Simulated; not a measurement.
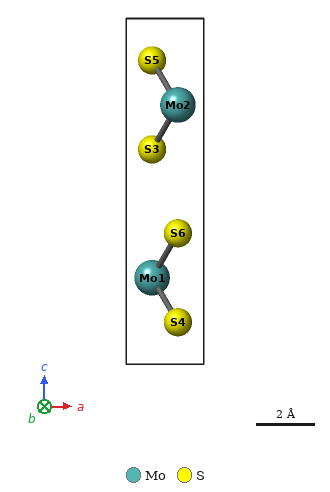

**Figure 1.** The structure (ball-and-stick view of the cell of the calculation, along the b axis; atoms are numbered from 1 in the order of the input). An atom can appear more than once, as a periodic image.

Phonon calculation of MoS2

The run: phonon calculation of MoS2 (P6₃/mmc, 6 atoms in the cell). Method and program: DFT, LDA, plane waves, PAW, no spin polarisation.

The structure derives from an entry of the Crystallography Open Database. Figures and captions count atoms from 1; the log counts them from 0 in places.

## Input
```yaml
crystal:
  lattice:
    - [3.12217347778, 0.0, 0.0]
    - [-1.56108673889, 2.70388154678, 0.0]
    - [0.0, 0.0, 12.07497974109]
  atoms:
    - { symbol: Mo, position: [0.333333333333, 0.666666666667, 0.25] }
    - { symbol: Mo, position: [0.666666666667, 0.333333333333, 0.75] }
    - { symbol: S, position: [0.333333333333, 0.666666666667, 0.621282166026] }
    - { symbol: S, position: [0.666666666667, 0.333333333333, 0.121282166026] }
    - { symbol: S, position: [0.333333333333, 0.666666666667, 0.878717833974] }
    - { symbol: S, position: [0.666666666667, 0.333333333333, 0.378717833974] }
kpoints:
  mp_grid: { grid: [5, 5, 1], shift: [0.5, 0.5, 0.5] }
scf:
  occupations: { method: fixed }
  convergence: { dr2_threshold: 1.0e-11 }
hamiltonian:
  xc: lda
  pseudopotentials: { kind: paw }
phonons:
  supercell: [1, 1, 1]
```

Machine: 2 threads of Arm Neoverse V1, 24 GiB of memory available, shared host.

Launched with:
```bash
dft run input.yaml --threads 2 --pin off --max-ram 6144MiB --backend cpu --events-out ev --progress --plain --runs-dir out
```

## Output
```
Warning: crystal.symmetry: narrowed to the stabiliser of the k-point mesh — unitary ops 24 → 8; excluded 16 operations that carry a point of the 5×5×1 mesh (shift [0.5, 0.5, 0.5]) off the mesh (the run samples exactly the mesh kpoints.mp_grid names, as under crystal.symmetry.detect: false, and its converged state has the mesh's symmetry, not the crystal's; ε∞, the Born charges and the force constants of a linear response (`dielectric:` by the response, `phonons.method: dfpt`) are averaged over those of the crystal's operations that the state keeps within a tolerance, where `mesh_tensors`, `unaveraged_element` or `gamma_mean_max_change_ev_ang2` stands beside them; a row that `dielectric.field_direction` solves alone is averaged likewise, with nothing beside; a Γ-centred mesh of equal divisions is mapped onto itself by every operation and keeps the whole group, as does a half-shifted one under kpoints.further_shifts: images)
Engine: dft, aarch64-unknown-linux-gnu
Pseudopotentials: kind: paw
Pseudopotential: Mo, paw, valence charge 14, recommended cutoff 420 eV (normal), Mo.paw
Pseudopotential: S, paw, valence charge 6, recommended cutoff 420 eV (normal), S.paw
Functional definition: SPW92
  exchange = slater_x
  correlation = pw_c
Crystal: 6 atoms, lattice volume = 101.937 Å³
Basis set: ecut = 420 eV, 1997 PW (Γ)
Bands: 32, of which v1, the nominal top of the filled ones, is band 26 counted from 1 (25 counted from 0)
Symmetry: 8 space group operations
k-points: 9 of 25
Non-local potential: Mo, projectors of the file, l = 0: 3, l = 1: 2, l = 2: 2, l = 3: 1
Non-local potential: S, projectors of the file, l = 0: 2, l = 1: 2, l = 2: 2
PAW form: soft (Blöchl's): semilocal exchange-correlation on the pseudo side does not see the compensation charge
PAW frozen core: Mo, regenerated for the run's functional, and the local potential with it (the file was generated under x = pbe(κ = 0.804, μ = 0.2195149727645171), c = pbe(β = 0.06672455060314922))
PAW frozen core: S, regenerated for the run's functional, and the local potential with it (the file was generated under x = pbe(κ = 0.804, μ = 0.2195149727645171), c = pbe(β = 0.06672455060314922))
PAW one-centre angular grid: Mo, 590 points (default); XC on 64 Gauss nodes
PAW one-centre angular grid: S, 110 points (default); XC on 64 Gauss nodes
Initial density: superposition of atomic densities (neutral atoms: chi_scale 0, normalization atom), corrected by the library's trained network
Initial wavefunctions: pseudopotential atomic-orbital guess
Functional: x = slater, c = lda
SCF iter   1: F=—  HF=-13169.819142 eV  |F-HF|=—  |Δ(HF+E_count)|=         —  Δρ=7.93e-3  dr2=3.14e-2  ethr=1.77e-3  ⟨swp⟩=5.0  Hψ=1050  notcnv=0  defer=31
preconditioner: auto → Resta (q_TF=auto, 2.439 Å⁻¹)  ε∞=8.8  [insulator: Δε(μ)=1.669 eV  Ē_g=7.924 eV  n_scr=26 (ndim 8)  ℏωp=22.1 eV  f_vac=0.010  ε∞_Penn≈8.8]
SCF iter   2: F=—  HF=-13169.819685 eV  |F-HF|=—  |Δ(HF+E_count)|=   5.43e-4  Δρ=4.37e-3  dr2=7.12e-3  ethr=6.03e-5  ⟨swp⟩=2.6  Hψ=535  notcnv=0  defer=36
SCF iter   3: F=—  HF=-13169.819911 eV  |F-HF|=—  |Δ(HF+E_count)|=   2.27e-4  Δρ=1.89e-3  dr2=1.99e-3  ethr=1.37e-5  ⟨swp⟩=2.2  Hψ=358  notcnv=0  defer=36
SCF iter   4: F=—  HF=-13169.819848 eV  |F-HF|=—  |Δ(HF+E_count)|=   6.30e-5  Δρ=2.29e-4  dr2=1.61e-4  ethr=3.83e-6  ⟨swp⟩=2.2  Hψ=386  notcnv=0  defer=36
SCF iter   5: F=—  HF=-13169.819832 eV  |F-HF|=—  |Δ(HF+E_count)|=   1.64e-5  Δρ=5.61e-5  dr2=3.90e-6  ethr=3.10e-7  ⟨swp⟩=2.0  Hψ=382  notcnv=0  defer=16
SCF iter   6: F=—  HF=-13169.819837 eV  |F-HF|=—  |Δ(HF+E_count)|=   5.22e-6  Δρ=1.30e-5  dr2=2.36e-7  ethr=7.51e-9  ⟨swp⟩=2.1  Hψ=404  notcnv=0  defer=16
SCF iter   7: F=—  HF=-13169.819837 eV  |F-HF|=—  |Δ(HF+E_count)|=   3.56e-8  Δρ=2.47e-6  dr2=6.99e-9  ethr=4.54e-10  ⟨swp⟩=2.1  Hψ=408  notcnv=0  defer=16
SCF iter   8: F=—  HF=-13169.819837 eV  |F-HF|=—  |Δ(HF+E_count)|=   2.41e-9  Δρ=5.00e-7  dr2=2.49e-10  ethr=1.34e-11  ⟨swp⟩=2.4  Hψ=425  notcnv=0  defer=16
SCF iter   9: F=—  HF=-13169.819837 eV  |F-HF|=—  |Δ(HF+E_count)|=  1.09e-10  Δρ=1.03e-7  dr2=1.33e-11  ethr=1.00e-12  ⟨swp⟩=1.2  Hψ=291  notcnv=0  defer=16
SCF iter  10: F=-13169.819837 eV  HF=-13169.819837 eV  |F-HF|=1.82e-12  |Δ(HF+E_count)|=  5.46e-12  Δρ=1.82e-8  dr2=3.82e-13  ethr=1.00e-12  ⟨swp⟩=10.9  Hψ=1569  notcnv=0
SCF 1 converged in 10 iterations: F = -13169.819837 eV  dr2 = 3.82e-13
  greatest PAW one-centre occupation: 0.999 electrons in one spin orbital (limit 2), on the Mo atom at site 1 (counted from 0), in its partial waves of l = 0
Symmetry: 1 space group operations
k-points: 13 of 25 (time reversal used)
Initial density: handed on by an earlier stage of this run
Initial wavefunctions: those handed on with the density
iter 1 solved again at ethr=1.14e-7 eV; its pass at ethr=3.10e-3 eV (dr2=5.92e-5 eV) is discarded
SCF iter   1: F=—  HF=-13169.819792 eV  |F-HF|=—  |Δ(HF+E_count)|=         —  Δρ=1.84e-4  dr2=5.16e-5  ethr=1.14e-7  ⟨swp⟩=3.1  Hψ=1810  notcnv=0  defer=52
preconditioner: auto → Resta (q_TF=auto, 2.439 Å⁻¹)  ε∞=8.7  [insulator: Δε(μ)=1.695 eV  Ē_g=7.944 eV  n_scr=26 (ndim 8)  ℏωp=22.1 eV  f_vac=0.006  ε∞_Penn≈8.7]
SCF iter   2: F=—  HF=-13169.819786 eV  |F-HF|=—  |Δ(HF+E_count)|=   6.22e-6  Δρ=9.15e-5  dr2=4.15e-6  ethr=9.92e-8  ⟨swp⟩=2.2  Hψ=492  notcnv=0  defer=36
SCF iter   3: F=—  HF=-13169.819782 eV  |F-HF|=—  |Δ(HF+E_count)|=   3.43e-6  Δρ=3.86e-5  dr2=7.66e-7  ethr=7.98e-9  ⟨swp⟩=2.2  Hψ=656  notcnv=0  defer=26
SCF iter   4: F=—  HF=-13169.819782 eV  |F-HF|=—  |Δ(HF+E_count)|=   1.47e-7  Δρ=3.83e-6  dr2=2.03e-8  ethr=1.47e-9  ⟨swp⟩=2.7  Hψ=678  notcnv=0  defer=26
SCF iter   5: F=—  HF=-13169.819782 eV  |F-HF|=—  |Δ(HF+E_count)|=   1.86e-9  Δρ=1.21e-6  dr2=1.20e-9  ethr=3.90e-11  ⟨swp⟩=2.1  Hψ=557  notcnv=0  defer=26
SCF iter   6: F=—  HF=-13169.819782 eV  |F-HF|=—  |Δ(HF+E_count)|=  1.20e-10  Δρ=5.32e-7  dr2=6.11e-10  ethr=2.32e-12  ⟨swp⟩=2.0  Hψ=608  notcnv=0  defer=26
SCF iter   7: F=—  HF=-13169.819782 eV  |F-HF|=—  |Δ(HF+E_count)|=  7.09e-11  Δρ=1.78e-7  dr2=6.12e-11  ethr=1.17e-12  ⟨swp⟩=2.0  Hψ=546  notcnv=0  defer=26
SCF iter   8: F=-13169.819782 eV  HF=-13169.819782 eV  |F-HF|=1.82e-12  |Δ(HF+E_count)|=  1.82e-12  Δρ=4.76e-8  dr2=3.55e-12  ethr=1.00e-12  ⟨swp⟩=5.0  Hψ=1879  notcnv=0
SCF 2 converged in 8 iterations: F = -13169.819782 eV  dr2 = 3.55e-12
  greatest PAW one-centre occupation: 0.999 electrons in one spin orbital (limit 2), on the Mo atom at site 0 (counted from 0), in its partial waves of l = 0
iter 1 solved again at ethr=3.50e-12 eV; its pass at ethr=3.10e-3 eV (dr2=1.82e-9 eV) is discarded
SCF iter   1: F=—  HF=-13169.819737 eV  |F-HF|=—  |Δ(HF+E_count)|=         —  Δρ=1.98e-6  dr2=1.38e-9  ethr=3.50e-12  ⟨swp⟩=3.0  Hψ=1990  notcnv=0  defer=26
preconditioner: auto → Resta (q_TF=auto, 2.439 Å⁻¹)  ε∞=8.7  [insulator: Δε(μ)=1.693 eV  Ē_g=7.941 eV  n_scr=26 (ndim 8)  ℏωp=22.1 eV  f_vac=0.006  ε∞_Penn≈8.7]
SCF iter   2: F=—  HF=-13169.819737 eV  |F-HF|=—  |Δ(HF+E_count)|=  1.46e-10  Δρ=1.02e-6  dr2=3.45e-10  ethr=2.65e-12  ⟨swp⟩=2.0  Hψ=528  notcnv=0  defer=26
SCF iter   3: F=—  HF=-13169.819737 eV  |F-HF|=—  |Δ(HF+E_count)|=  2.91e-11  Δρ=4.59e-7  dr2=6.61e-11  ethr=1.00e-12  ⟨swp⟩=1.7  Hψ=401  notcnv=0  defer=26
SCF iter   4: F=-13169.819737 eV  HF=-13169.819737 eV  |F-HF|=1.82e-12  |Δ(HF+E_count)|=  9.09e-12  Δρ=2.99e-8  dr2=1.20e-12  ethr=1.00e-12  ⟨swp⟩=5.1  Hψ=1925  notcnv=0
SCF 3 converged in 4 iterations: F = -13169.819737 eV  dr2 = 1.20e-12
Symmetry: 2 space group operations
k-points: 9 of 25 (time reversal used)
iter 1 solved again at ethr=2.71e-8 eV; its pass at ethr=3.10e-3 eV (dr2=1.41e-5 eV) is discarded
SCF iter   1: F=—  HF=-13169.819718 eV  |F-HF|=—  |Δ(HF+E_count)|=         —  Δρ=8.90e-5  dr2=1.37e-5  ethr=2.71e-8  ⟨swp⟩=3.0  Hψ=1184  notcnv=0  defer=22
preconditioner: auto → Resta (q_TF=auto, 2.439 Å⁻¹)  ε∞=8.7  [insulator: Δε(μ)=1.691 eV  Ē_g=7.945 eV  n_scr=26 (ndim 8)  ℏωp=22.1 eV  f_vac=0.006  ε∞_Penn≈8.7]
SCF iter   2: F=—  HF=-13169.819716 eV  |F-HF|=—  |Δ(HF+E_count)|=   1.37e-6  Δρ=4.92e-5  dr2=2.47e-6  ethr=2.63e-8  ⟨swp⟩=2.0  Hψ=324  notcnv=0  defer=18
SCF iter   3: F=—  HF=-13169.819718 eV  |F-HF|=—  |Δ(HF+E_count)|=   1.59e-6  Δρ=2.13e-5  dr2=6.33e-7  ethr=4.76e-9  ⟨swp⟩=2.2  Hψ=373  notcnv=0  defer=17
SCF iter   4: F=—  HF=-13169.819718 eV  |F-HF|=—  |Δ(HF+E_count)|=   1.57e-7  Δρ=8.29e-6  dr2=2.51e-7  ethr=1.22e-9  ⟨swp⟩=2.0  Hψ=430  notcnv=0  defer=17
SCF iter   5: F=—  HF=-13169.819718 eV  |F-HF|=—  |Δ(HF+E_count)|=   3.11e-8  Δρ=2.74e-6  dr2=2.63e-8  ethr=4.83e-10  ⟨swp⟩=2.0  Hψ=360  notcnv=0  defer=17
SCF iter   6: F=—  HF=-13169.819718 eV  |F-HF|=—  |Δ(HF+E_count)|=   7.68e-9  Δρ=7.51e-7  dr2=1.76e-9  ethr=5.05e-11  ⟨swp⟩=2.0  Hψ=381  notcnv=0  defer=17
SCF iter   7: F=—  HF=-13169.819718 eV  |F-HF|=—  |Δ(HF+E_count)|=  3.93e-10  Δρ=3.31e-7  dr2=2.35e-10  ethr=3.39e-12  ⟨swp⟩=2.1  Hψ=375  notcnv=0  defer=17
SCF iter   8: F=—  HF=-13169.819718 eV  |F-HF|=—  |Δ(HF+E_count)|=  2.73e-11  Δρ=2.33e-7  dr2=1.33e-10  ethr=1.00e-12  ⟨swp⟩=2.0  Hψ=390  notcnv=0  defer=17
SCF iter   9: F=—  HF=-13169.819718 eV  |F-HF|=—  |Δ(HF+E_count)|=  1.64e-11  Δρ=6.45e-8  dr2=6.99e-12  ethr=1.00e-12  ⟨swp⟩=1.9  Hψ=281  notcnv=0  defer=17
SCF iter  10: F=-13169.819718 eV  HF=-13169.819718 eV  |F-HF|=1.82e-12  |Δ(HF+E_count)|=  1.82e-12  Δρ=1.80e-8  dr2=4.12e-13  ethr=1.00e-12  ⟨swp⟩=5.3  Hψ=1131  notcnv=0
SCF 4 converged in 10 iterations: F = -13169.819718 eV  dr2 = 4.12e-13
iter 1 solved again at ethr=2.22e-12 eV; its pass at ethr=3.10e-3 eV (dr2=1.15e-9 eV) is discarded
SCF iter   1: F=—  HF=-13169.819845 eV  |F-HF|=—  |Δ(HF+E_count)|=         —  Δρ=7.32e-7  dr2=8.14e-10  ethr=2.22e-12  ⟨swp⟩=3.0  Hψ=1224  notcnv=0  defer=18
preconditioner: auto → Resta (q_TF=auto, 2.439 Å⁻¹)  ε∞=8.7  [insulator: Δε(μ)=1.696 eV  Ē_g=7.939 eV  n_scr=26 (ndim 8)  ℏωp=22.1 eV  f_vac=0.006  ε∞_Penn≈8.7]
SCF iter   2: F=—  HF=-13169.819845 eV  |F-HF|=—  |Δ(HF+E_count)|=  1.13e-10  Δρ=3.88e-7  dr2=1.01e-10  ethr=1.57e-12  ⟨swp⟩=2.0  Hψ=315  notcnv=0  defer=18
SCF iter   3: F=—  HF=-13169.819845 eV  |F-HF|=—  |Δ(HF+E_count)|=  1.64e-11  Δρ=1.41e-7  dr2=2.15e-11  ethr=1.00e-12  ⟨swp⟩=1.0  Hψ=272  notcnv=0  defer=18
SCF iter   4: F=-13169.819845 eV  HF=-13169.819845 eV  |F-HF|=3.64e-12  |Δ(HF+E_count)|=  7.28e-12  Δρ=3.61e-8  dr2=2.87e-12  ethr=1.00e-12  ⟨swp⟩=6.0  Hψ=1220  notcnv=0
SCF 5 converged in 4 iterations: F = -13169.819845 eV  dr2 = 2.87e-12
iter 1 solved again at ethr=5.90e-9 eV; its pass at ethr=3.10e-3 eV (dr2=3.07e-6 eV) is discarded
SCF iter   1: F=—  HF=-13169.819819 eV  |F-HF|=—  |Δ(HF+E_count)|=         —  Δρ=8.82e-5  dr2=5.02e-6  ethr=5.90e-9  ⟨swp⟩=3.1  Hψ=1770  notcnv=0  defer=31
preconditioner: auto → Resta (q_TF=auto, 2.439 Å⁻¹)  ε∞=8.7  [insulator: Δε(μ)=1.697 eV  Ē_g=7.944 eV  n_scr=26 (ndim 8)  ℏωp=22.1 eV  f_vac=0.006  ε∞_Penn≈8.7]
SCF iter   2: F=—  HF=-13169.819817 eV  |F-HF|=—  |Δ(HF+E_count)|=   1.19e-6  Δρ=4.79e-5  dr2=1.45e-6  ethr=5.90e-9  ⟨swp⟩=2.1  Hψ=595  notcnv=0  defer=31
SCF iter   3: F=—  HF=-13169.819817 eV  |F-HF|=—  |Δ(HF+E_count)|=   4.29e-7  Δρ=4.05e-6  dr2=8.37e-9  ethr=2.79e-9  ⟨swp⟩=2.0  Hψ=615  notcnv=0  defer=31
SCF iter   4: F=—  HF=-13169.819817 eV  |F-HF|=—  |Δ(HF+E_count)|=  4.37e-10  Δρ=7.48e-7  dr2=1.01e-9  ethr=1.61e-11  ⟨swp⟩=2.0  Hψ=715  notcnv=0  defer=31
SCF iter   5: F=—  HF=-13169.819817 eV  |F-HF|=—  |Δ(HF+E_count)|=  2.18e-11  Δρ=4.72e-7  dr2=4.74e-10  ethr=1.94e-12  ⟨swp⟩=2.1  Hψ=585  notcnv=0  defer=31
SCF iter   6: F=—  HF=-13169.819817 eV  |F-HF|=—  |Δ(HF+E_count)|=  4.91e-11  Δρ=1.87e-7  dr2=6.91e-11  ethr=1.00e-12  ⟨swp⟩=1.8  Hψ=413  notcnv=0  defer=31
SCF iter   7: F=-13169.819817 eV  HF=-13169.819817 eV  |F-HF|=0.00e0  |Δ(HF+E_count)|=  9.09e-12  Δρ=4.59e-8  dr2=3.69e-12  ethr=1.00e-12  ⟨swp⟩=5.0  Hψ=1876  notcnv=0
SCF 6 converged in 7 iterations: F = -13169.819817 eV  dr2 = 3.69e-12
iter 1 solved again at ethr=1.00e-12 eV; its pass at ethr=3.10e-3 eV (dr2=1.76e-10 eV) is discarded
SCF iter   1: F=—  HF=-13169.819793 eV  |F-HF|=—  |Δ(HF+E_count)|=         —  Δρ=6.47e-7  dr2=2.24e-10  ethr=1.00e-12  ⟨swp⟩=3.2  Hψ=1894  notcnv=0  defer=26
preconditioner: auto → Resta (q_TF=auto, 2.439 Å⁻¹)  ε∞=8.7  [insulator: Δε(μ)=1.696 eV  Ē_g=7.941 eV  n_scr=26 (ndim 8)  ℏωp=22.1 eV  f_vac=0.006  ε∞_Penn≈8.7]
SCF iter   2: F=—  HF=-13169.819793 eV  |F-HF|=—  |Δ(HF+E_count)|=  2.73e-11  Δρ=3.47e-7  dr2=5.27e-11  ethr=1.00e-12  ⟨swp⟩=1.5  Hψ=398  notcnv=0  defer=26
SCF iter   3: F=—  HF=-13169.819793 eV  |F-HF|=—  |Δ(HF+E_count)|=  5.46e-12  Δρ=1.33e-7  dr2=1.50e-11  ethr=1.00e-12  ⟨swp⟩=1.0  Hψ=392  notcnv=0  defer=26
SCF iter   4: F=-13169.819793 eV  HF=-13169.819793 eV  |F-HF|=1.82e-12  |Δ(HF+E_count)|=    0.00e0  Δρ=1.91e-8  dr2=4.78e-13  ethr=1.00e-12  ⟨swp⟩=5.9  Hψ=1778  notcnv=0
SCF 7 converged in 4 iterations: F = -13169.819793 eV  dr2 = 4.78e-13
SCF converged after 10 iterations
Free energy (F): -13169.819837 eV
Harris-Foulkes:  -13169.819837 eV  (|F-HF|=1.82e-12)
Internal energy: -13169.819837 eV  (E = F + TS)
E sigma→0 (E₀):  -13169.819837 eV
Fermi energy:    11.063720 eV
--- Per-component energies (eV) ---
  E_band       = -283.836395
  E_kinetic    = 1319.367990
  E_local      = -3797.700782  (includes V_loc(G=0)·N_el)
  E_nonlocal   = 412.857851
  E_hartree    = 1455.798901
  E_xc         = -753.939383
  E_vxc        = -813.545333  (∫ρ·V_xc dr)
  E_paw        = -8453.776229  (= ΣΔE_a)
  E_vpaw       = -316.413970  (= ΣTr[D̂ρ^β])
  E_aug_tail   = 0.000047  (compensation charges beyond the density's cutoff)
  E_ewald      = -3353.986654
  E_core_change = 1.558423  (= ΣΔE_core)
  E_smearing   = -0.000000  (= −TS)
  E_closure    = -0.000000  (closes the sum)
  Σ components = -13169.819837   (vs F -13169.819837, Δ=0.00e0)
--- Forces (eV/Å), atoms counted from 1 ---
  atom   1  Mo     0.01336180    -0.00771444    -0.00000000
  atom   2  Mo    -0.01336180     0.00771444     0.00000000
  atom   3  S      0.00584948    -0.00337720    -0.02550496
  atom   4  S     -0.00584948     0.00337720    -0.02550496
  atom   5  S      0.00584948    -0.00337720     0.02550496
  atom   6  S     -0.00584948     0.00337720     0.02550496
  max |Σ_I F_I| component: 6.94e-18 eV/Å
--- Band table (eV; the first three rows and the last of 9) ---
  k-point 0: bands = ["-49.8330", "-49.8330", "-24.0779", "-24.0779", "-23.9392", "-23.9392", "-23.8412", "-23.8412", "-3.0960", "-3.0960", "-1.9273", "-1.9273", "5.2327", "5.2327", "7.2791", "7.2791", "7.8371", "7.8371", "8.4573", "8.4573", "8.5963", "8.5963", "9.7492", "9.7492", "10.6289", "10.6289", "13.1197", "13.1197", "13.5083", "13.5083", "13.6238", "13.6238"]
  k-point 1: bands = ["-49.8054", "-49.8054", "-24.1800", "-24.1800", "-24.0245", "-24.0245", "-23.9178", "-23.9178", "-1.9367", "-1.9367", "-1.4520", "-1.4520", "5.2319", "5.2319", "6.1074", "6.1074", "6.8717", "6.8717", "7.6178", "7.6178", "8.9097", "8.9097", "9.2665", "9.2665", "10.0003", "10.0003", "12.9173", "12.9173", "13.4648", "13.4648", "14.3260", "14.3260"]
  k-point 2: bands = ["-49.7968", "-49.7968", "-24.2517", "-24.2517", "-24.0078", "-24.0078", "-23.9422", "-23.9422", "-1.4820", "-1.4820", "-1.2836", "-1.2836", "4.9062", "4.9062", "5.6166", "5.6166", "6.6367", "6.6367", "7.5486", "7.5486", "8.8143", "8.8143", "9.1620", "9.1620", "10.2894", "10.2894", "13.1866", "13.1866", "13.7111", "13.7111", "14.6909", "14.6909"]
  k-point 8: bands = ["-49.7968", "-49.7968", "-24.2709", "-24.2709", "-24.0078", "-24.0078", "-23.9216", "-23.9216", "-1.4675", "-1.4675", "-1.2964", "-1.2964", "4.7051", "4.7051", "5.6135", "5.6135", "6.6319", "6.6319", "7.5309", "7.5309", "8.7755", "8.7755", "9.9006", "9.9006", "10.0909", "10.0909", "13.2262", "13.2262", "13.7508", "13.7508", "14.7316", "14.7316"]
--- Phonons: 6 displaced members + reference (amplitude 0.0025 Å, Σ member SCF iterations 37) ---
  symmetry images taken by strict's conditions (phonons.symmetry_images: auto; settled by no image being taken that strict refuses)
  ASR residual: 5.703e-4 → 0.000e0 eV/Å²; symmetrization residual: 8.841e-5 eV/Å²
  largest component of a force at the reference: 2.6e-2 eV/Å
  ASR residual per site (eV/Å²): 1.63e-4 1.63e-4 5.70e-4 5.70e-4 5.70e-4 5.70e-4
  Γ frequencies (cm⁻¹): 0.00 0.00 0.00 35.82 36.37 56.10 287.18 287.24 291.95 292.14 388.17 388.76 390.37 390.38 409.19 411.57 468.01 473.07
  density of states and harmonic sums: on the 23×23×5 q-mesh, interpolated from the force constants of a 1×1×1 supercell (no non-analytic term)
  largest difference from the sums on the solved wave vectors: F 7.95e-2 eV, S 3.05e-4 and C_V 2.58e-4 eV/K
  zero-point energy: 0.329647 eV/cell   skipped modes (ω ≤ 0): 3   left out of the sums: 6.30e-5 of the cell's modes: C_V's classical limit lies that fraction below 3 k_B per atom; for a crystal, a wire or a layer, F and S can be off by more, and a phonons.interpolated_qmesh denser along its periods is the remedy for the sampling
```

## Results in brief

- outcome: converged
- space group (tolerance 0.01 Å): P6₃/mmc (194)
- electrons treated: 52
- free energy: −13169.8198 eV
- Fermi energy: 11.064 eV
- gap on the k-point mesh: 1.70 eV
- largest force (length of the vector): 0.026 eV/Å
- wall time: 11 s (CPU time 21 s)
- peak memory: 0.35 GiB

## Notes

Settings chosen away from the usual ones: kpoints.mp_grid.grid = [5, 5, 1], kpoints.mp_grid.shift = [0.5, 0.5, 0.5], scf.convergence.dr2_threshold = 1e-11. These settings are looser than, or depart from, a standard set-up, so the numbers are not reference values for this system. Warnings of the run: the k-point mesh lowers the symmetry that the run can use. So coarse a mesh can miss the band edges, so the true gap of this method can be much smaller, or zero.
